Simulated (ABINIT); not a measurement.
# The band structure of KMgH₃

KMgH₃, cubic, space group Pm3̄m (No. 221), with a = 4.025 Å. These bands were computed with LDA in ABINIT (a plane-wave cutoff of 1034 eV). Dots are the computed points. Zero is the top of the valence band.

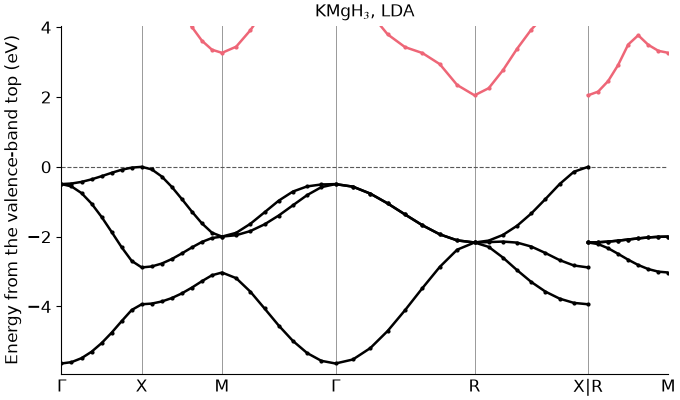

**Where on the path does the valence band peak?** At X.

**Where is the bottom of the conduction band?** At R.

**Is the gap on this path direct, and how large is it?** Indirect, 2.05 eV; the smallest vertical gap is 4.22 eV.

LDA as a rule gives too small a gap, so the measured one is probably larger.

Wall times in the study that this comes from, which may hold more runs than are used here (ABINIT, LDA, KMgH3, 5 atoms, cutoff 38 Ha), all on 4 MPI ranks of Arm Neoverse V1, shared host:

| run | k-mesh | wall time |
| --- | --- | --- |
| SCF | 6×6×6 | 18 s |
| bands | – | 31 s |

Each time is that of one step. Some steps read the files of earlier runs, which need not all be listed here.
